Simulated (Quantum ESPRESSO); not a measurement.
# BP (F-43m): functionals and potentials for phonons, part 4 of 4

Wanted: the same phonon run on BP (F-43m) at several levels.

Quantum ESPRESSO 7.5; DFT LDA, scalar-relativistic, plane waves, PseudoDojo norm-conserving pseudopotentials.

So far, highest optical zone-centre mode (no LO-TO term) (cm⁻¹): step 6 (zone-centre analysis) 821; step 11 (PBE PseudoDojo norm-conserving, cell volume +4.1 %) 800.

**15. Self-consistent run for the response, PBEsol, PseudoDojo NC**

Level of this step: DFT PBEsol, scalar-relativistic, plane waves, PseudoDojo norm-conserving pseudopotentials (Quantum ESPRESSO).

scf.in reads:

```
 &control
    calculation='scf',
    prefix='x',
    outdir='./tmp',
    pseudo_dir='./pseudo',
    tprnfor=.true.,
    tstress=.true.,
 /
 &system
    ibrav=0,
    nat=2,
    ntyp=2,
    ecutwfc=76.0,
    occupations='fixed',
    nbnd=6,
 /
 &electrons
    conv_thr=1.0d-12,
    mixing_beta=0.7,
    electron_maxstep=100,
 /
ATOMIC_SPECIES
 B      10.8100  B.upf
 P      30.9738  P.upf
CELL_PARAMETERS angstrom
     0.000000000    2.260328701    2.260328701
     2.260328701    0.000000000    2.260328701
     2.260328701    2.260328701    0.000000000
ATOMIC_POSITIONS crystal
 B      0.000000000   0.000000000   0.000000000
 P      0.250000000   0.250000000   0.250000000
K_POINTS automatic
 8 8 8 0 0 0
```

Started as:

```sh
$ OMP_NUM_THREADS=1 mpirun -n 4 pw.x -nk 4 -in scf.in > scf.out
```

What it wrote:

```text
[banners, grids, parts of the stress and lines that vanish by symmetry left out]
[banner, memory and clock lines left out]
Program PWSCF v.7.5

[...]
kinetic-energy cutoff     =      76.0000  Ry
     charge density cutoff     =     304.0000  Ry
     scf convergence threshold =      1.0E-12
[...]
Exchange-correlation= PBESOL
                           (   1   4  10   8   0   0   0)
[...]
24 Sym. Ops. (no inversion) found
[...]
number of k points=    29
[...]
End of self-consistent calculation
[...]
highest occupied, lowest unoccupied level (ev):     9.3631   10.5192
!    total energy              =     -19.78024794 Ry
[...]
convergence has been achieved in  11 iterations
[...]
atom    1 type  1   force =    -0.00000000    0.00000000    0.00000000
     atom    2 type  2   force =     0.00000000    0.00000000   -0.00000000
     Total force =     0.000000     Total SCF correction =     0.000000
[...]
total   stress  (Ry/bohr**3)                   (kbar)     P=        0.02
[...]
XML data file, charge density, pseudopotentials, collected wavefunctions
```

Wall time 3.1 s (4 MPI ranks of Arm Neoverse V1, shared host).

Numbers from this step:

* pressure: 0.002 GPa
* gap on the k-mesh: 1.156 eV

**16. Zone-centre response, PBEsol, PseudoDojo NC**

It starts from a fresh copy of the ground state of step 15.

ph.in reads:

```
phonons
 &inputph
    prefix='x',
    outdir='./tmp',
    fildyn='g.dyn',
    tr2_ph=1.0d-18,
    epsil=.true.,
 /
0.000000000000 0.000000000000 0.000000000000
```

Started as:

```sh
$ OMP_NUM_THREADS=1 mpirun -n 4 ph.x -nk 4 -in ph.in > ph.out
```

What it wrote:

```text
[banners, grids, parts of the stress and lines that vanish by symmetry left out]
[banner, memory and clock lines left out]
Program PHONON v.7.5

[...]
Exchange-correlation= PBESOL
                           (   1   4  10   8   0   0   0)
[...]
kinetic-energy cut-off    =      76.0000  Ry
     charge density cut-off    =     304.0000  Ry
     convergence threshold     =      1.0E-18
[...]
Exchange-correlation= PBESOL
                           (   1   4  10   8   0   0   0)
[...]
q = (   0.0000000   0.0000000   0.0000000 )
     25 Sym.Ops. (with q -> -q+G )
     G cutoff =  280.9861  (  13851 G-vectors)     FFT grid: ( 36, 36, 36)
     number of k points=    29
[...]
Mode symmetry, T_d (-43m)  point group:
[...]
Dielectric constant
[...]
End of electric fields calculation
          Dielectric constant in cartesian axis
          (       9.608838298      -0.000000000       0.000000000 )
[...]
Ey  (       -0.00000       -0.59548       -0.00000 )
      Ez  (       -0.00000       -0.00000       -0.59548 )
           atom    2  P     Mean Z*:        0.51888
      Ex  (        0.51888        0.00000       -0.00000 )
      Ey  (       -0.00000        0.51888        0.00000 )
      Ez  (        0.00000       -0.00000        0.51888 )
          Effective charges Sum: Mean:       -0.07660
[...]
Effective charges (d Force / dE) in cartesian axis with asr applied:
           atom    1  B     Mean Z*:       -0.55718
[...]
atom    2  P     Mean Z*:        0.55718
[...]
q = (    0.000000000   0.000000000   0.000000000 )
[...]
freq (    1) =      -0.164617 [THz] =      -5.491032 [cm-1]
     freq (    2) =      -0.164617 [THz] =      -5.491032 [cm-1]
     freq (    3) =      -0.164617 [THz] =      -5.491032 [cm-1]
     freq (    4) =      24.331663 [THz] =     811.616927 [cm-1]
     freq (    5) =      24.331663 [THz] =     811.616927 [cm-1]
     freq (    6) =      24.331663 [THz] =     811.616927 [cm-1]
[...]
Mode symmetry, T_d (-43m)  point group:
     freq (   1-   3) =         -5.5  [cm-1]   --> T_2  G_15 P_4   I+R
     freq (   4-   6) =        811.6  [cm-1]   --> T_2  G_15 P_4   I+R
```

Run time: 32 s. Hardware: 4 MPI ranks; 2.1 min of CPU time.

Read from the output:

```
miss of the charge sum rule                                       : 0.0766 e
largest acoustic frequency at the zone centre before the sum rule : -5.49 cm⁻¹
highest optical zone-centre mode (no LO-TO term)                  : 811.6 cm⁻¹
lowest optical zone-centre mode                                   : 811.6 cm⁻¹
mean high-frequency dielectric constant                           : 9.609
largest Born charge in size (third of the trace)                  : 0.5955 e
```

Born charge (rows field, columns displacement), before the sum rule (e), principal values of the symmetric part by kind of site:

```
atom  atoms with these values      low   middle     high     mean
  B1                        1  -0.5955  -0.5955  -0.5955  -0.5955
  P2                        1   0.5189   0.5189   0.5189   0.5189
```

In full for B1:

```
-0.5955  0.0000  0.0000
 0.0000 -0.5955  0.0000
 0.0000  0.0000 -0.5955
```

The acoustic modes at Γ come out as far as 5.5 cm⁻¹ from zero, where they should vanish, a small numerical error; the Born charges miss their sum rule by 0.077 e, too much: mesh or cutoff is short for the field response.

**17. Zone-centre analysis, PBEsol, PseudoDojo NC**

dynmat.in reads:

```
 &input
    fildyn='g.dyn',
    asr='simple',
    fileig='dynmat.eig',
    lperm=.true.,
 /
```

Started as:

```sh
$ dynmat.x -in dynmat.in > dynmat.out
```

What it wrote:

```text
[banners, grids, parts of the stress and lines that vanish by symmetry left out]
[banner, memory and clock lines left out]
Program DYNMAT v.7.5

     Reading Dynamical Matrix from file g.dyn
     ...Force constants read
     ...epsilon and Z* read
     A direction for q was not specified:TO-LO splitting will be absent

     Polarizability (A^3 units)
     multiply by 0.258424 for Clausius-Mossotti correction
        15.822659   -0.000000    0.000000
        -0.000000   15.822659    0.000000
[...]
IR activities are in (D/A)^2/amu units

# mode   [cm-1]    [THz]      IR
    1     -0.00   -0.0000    0.0000
    2      0.00    0.0000    0.0000
    3      0.00    0.0000    0.0000
    4    811.62   24.3319    0.8938
    5    811.62   24.3319    0.8938
    6    811.62   24.3319    0.8938

Electronic dielectric permittivity tensor (relative, adimensional)
[...]
... with zone-center polar mode contributions
[...]
0.000000    9.734138    0.000000
         0.000000    0.000000    9.734138
```

The job ended after 0.44 s (1 thread).

Numbers from this step:

```yaml
mean_static_dielectric_constant: 9.734
```

Unit eigenvectors of the mass-weighted matrix after the sum rule; no LO-TO term. Modes at Γ, with each element's share of the kinetic energy:

```
mode  frequency (cm⁻¹)  symmetry  B %  P %
   1               0.0  acoustic   26   74
   2               0.0  acoustic   26   74
   3               0.0  acoustic   26   74
   4             811.6        T2   74   26
   5             811.6        T2   74   26
   6             811.6        T2   74   26
```

With PBEsol and PseudoDojo NC the highest optical mode lies at 812 cm⁻¹, -1.2 % from the first level, in a cell 2.3 % larger.

**18. Check by a frozen phonon, PBEsol, PseudoDojo NC**

The atoms are moved along one mode, by 0.015 Å at most in any Cartesian component, and the restoring forces give its frequency without the response code: a check of the response kernel of this functional.

frozen.in reads:

```
 &control
    calculation='scf',
    prefix='x',
    outdir='./tmp',
    pseudo_dir='./pseudo',
    tprnfor=.true.,
 /
 &system
    ibrav=0,
    nat=2,
    ntyp=2,
    ecutwfc=76.0,
    occupations='fixed',
    nbnd=6,
 /
 &electrons
    conv_thr=1.0d-11,
    mixing_beta=0.7,
    electron_maxstep=100,
 /
ATOMIC_SPECIES
 B      10.8100  B.upf
 P      30.9738  P.upf
CELL_PARAMETERS angstrom
     0.000000000    2.260328701    2.260328701
     2.260328701    0.000000000    2.260328701
     2.260328701    2.260328701    0.000000000
ATOMIC_POSITIONS crystal
 B      0.003899483  -0.003899483   0.002736720
 P      0.248639101   0.251360899   0.249044967
K_POINTS automatic
 8 8 8 0 0 0
```

Started as:

```sh
$ OMP_NUM_THREADS=1 mpirun -n 4 pw.x -nk 4 -in frozen.in > frozen.out
```

What it wrote:

```text
[banners, grids, parts of the stress and lines that vanish by symmetry left out]
[banner, memory and clock lines left out]
Program PWSCF v.7.5

[...]
kinetic-energy cutoff     =      76.0000  Ry
     charge density cutoff     =     304.0000  Ry
     scf convergence threshold =      1.0E-11
[...]
Exchange-correlation= PBESOL
                           (   1   4  10   8   0   0   0)
[...]
number of k points=   260
[...]
c_bands:  2 eigenvalues not converged
     c_bands:  1 eigenvalues not converged
     c_bands:  1 eigenvalues not converged
     c_bands:  2 eigenvalues not converged
[...]
c_bands:  2 eigenvalues not converged
     c_bands:  2 eigenvalues not converged
[...]
End of self-consistent calculation
[...]
highest occupied, lowest unoccupied level (ev):     9.5226   10.5165
!    total energy              =     -19.77994696 Ry
[...]
convergence has been achieved in  10 iterations
[...]
atom    1 type  1   force =     0.00267840   -0.01526981    0.00016307
     atom    2 type  2   force =    -0.00267840    0.01526981   -0.00016307
     Total force =     0.021926     Total SCF correction =     0.000000

     XML data file, charge density, pseudopotentials, collected wavefunctions
```

Wall time 16 s (4 MPI ranks).

Read from the output:

```yaml
gap_on_the_k_mesh: 0.9939 eV
frequency_from_the_forces: 811.4 cm⁻¹
frequency_from_linear_response: 811.6 cm⁻¹
```

The forces give 811.4 cm⁻¹ against 811.6 cm⁻¹ from linear response after the sum rule.

**19. Modes along a direction of q (0 0 1)**

dynmat.in reads:

```
 &input
    fildyn='g.dyn',
    asr='simple',
    fileig='dynmat.eig',
    q(1)=0.0,
    q(2)=0.0,
    q(3)=1.0,
 /
```

Started as:

```sh
$ dynmat.x -in dynmat.in > dynmat.out
```

What it wrote:

```text
[banner, memory and clock lines left out]
Program DYNMAT v.7.5

     Reading Dynamical Matrix from file g.dyn
     ...Force constants read
     ...epsilon and Z* read

     Polarizability (A^3 units)
     multiply by 0.258424 for Clausius-Mossotti correction
        15.822659   -0.000000    0.000000
        -0.000000   15.822659    0.000000
         0.000000    0.000000   15.822659

     IR activities are in (D/A)^2/amu units

# mode   [cm-1]    [THz]      IR
    1      0.00    0.0000    0.0000
    2      0.00    0.0000    0.0000
    3      0.00    0.0000    0.0000
    4    811.62   24.3319    0.8938
    5    811.62   24.3319    0.8938
    6    816.90   24.4900    0.8938
```

Run time: 0.45 s. Hardware: 1 thread.

This step gave:

```yaml
highest_mode_moved_by_the_lo_to_term: 816.9 cm⁻¹
```

Zone-centre frequencies as printed; negative means imaginary. Modes:

```
mode  frequency (cm⁻¹)
   1                 0
   2                 0
   3                 0
   4             811.6
   5             811.6
   6             816.9
```

The field moves one mode, from 812 to 817 cm⁻¹; the others stay.

**20. All levels side by side**

Simple sum rule. Levels:

```
functional                  potentials  ecutwfc (Ry)  k mesh  volume (Å³/atom)  pressure (GPa)  gap (eV)  optical mode 1 (cm⁻¹)  optical mode 2 (cm⁻¹)  optical mode 3 (cm⁻¹)  mean ε∞  CPU time (s)
       LDA  PseudoDojo norm-conserving            76   8x8x8             11.29           -0.04     1.196                  821.4                  821.4                  821.4    9.461         127.7
       PBE  PseudoDojo norm-conserving            76   8x8x8             11.75               0     1.288                  800.2                  800.2                  800.2    9.435         143.1
    PBEsol  PseudoDojo norm-conserving            76   8x8x8             11.55               0     1.156                  811.6                  811.6                  811.6    9.609         137.3
```

**21. Outcome**

* space group after relaxation: F-43m
* volume per atom: 11.3 Å³
* gap on the k-mesh: 1.20 eV
* highest optical zone-centre mode (no LO-TO term): 821.4 cm⁻¹
* highest mode moved by the LO-TO term (probably not converged in the k mesh): 828.6 cm⁻¹
* mean high-frequency dielectric constant (probably not converged in the k mesh): 9.46
* largest Born charge in size (third of the trace) (probably not converged in the k mesh): 0.677 e
* mean static dielectric constant (probably not converged in the k mesh): 9.63
* imaginary optical modes at the zone centre, first level (no q mesh in this session): none
* highest listed optical mode, LDA with PseudoDojo NC: 821.4 cm⁻¹
* highest listed optical mode, PBE with PseudoDojo NC: 800.2 cm⁻¹
* highest listed optical mode, PBEsol with PseudoDojo NC: 811.6 cm⁻¹

Counted from their means, the levels span 4.0 % in volume and 2.6 % in the highest listed mode. Levels with a larger cell give a softer mode. At the LDA level the optical modes of BP (F-43m) at the zone centre (no LO-TO term) lie at 821 cm⁻¹. Along the directions run, the highest mode that the macroscopic field moves lies at 829 cm⁻¹. Lattice motion raises the mean dielectric constant from 9.461 to 9.626. The Born charges miss their sum rule by 0.073 e, a sign that the k mesh or the cutoff is short for the field response. ε∞, the Born charges and what follows from them are probably not converged in the k mesh. The Lyddane-Sachs-Teller relation holds: (ωLO/ωTO)² is 1.02 and ε₀/ε∞ is 1.02. These are harmonic frequencies at zero temperature: anharmonic shifts and linewidths and thermal expansion are left out.

Calculation against experiment:

```
                                      quantity  measured  LDA PseudoDojo norm-conserving, Quantum ESPRESSO  PBE PseudoDojo norm-conserving, Quantum ESPRESSO  PBEsol PseudoDojo norm-conserving, Quantum ESPRESSO
                        lattice constant a (Å)    4.5383                                    4.487 (-1.1 %)                                    4.547 (+0.2 %)                                       4.521 (-0.4 %)
Raman mode, TO at Gamma (T2), ambient … (cm⁻¹)       794                                      821 (+3.5 %)                                      800 (+0.8 %)                                         812 (+2.2 %)
```

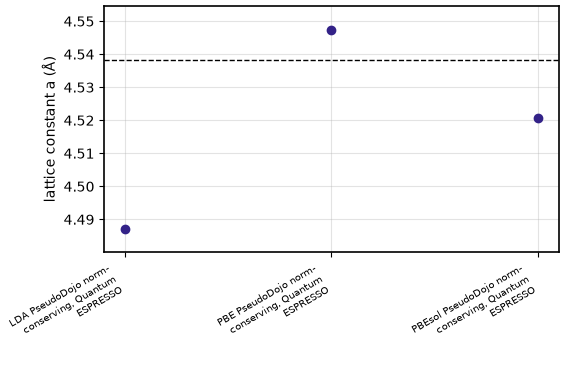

The lattice constant a by level; the dashed line is the measured value.

Measured values from arxiv:1906.04101 (2019) and arxiv:1505.05714 (2015).

**Verdict.** The lattice constant a is off by -1.1 % at LDA PseudoDojo norm-conserving, Quantum ESPRESSO: fair agreement. Of the levels listed, nearest comes PBE PseudoDojo norm-conserving, Quantum ESPRESSO (+0.2 %). The Raman mode is off by +3.5 % at LDA PseudoDojo norm-conserving, Quantum ESPRESSO: fair agreement. Of the levels listed, nearest comes PBE PseudoDojo norm-conserving, Quantum ESPRESSO (+0.8 %). The grades are ours: good and fair within 0.7 and 1.5 % for the lattice constant a and 3 and 7 % for the Raman mode. Zero-point motion and thermal expansion (measured at up to 300 K) are not in the computed lattice constants and Raman mode. Limits of convergence are named above.

[Host names and launcher messages were left out of these logs when they were recorded.]

[Logs are printed without paths, hosts, clocks, repeated set-up lines and the standing remarks that a program may print on its own settings, such as how far it seeks lower states.]

[Hosts, paths, dates, database ids (printed as entryN), source tags and the programs' standing remarks are cut or masked in the printed files.]
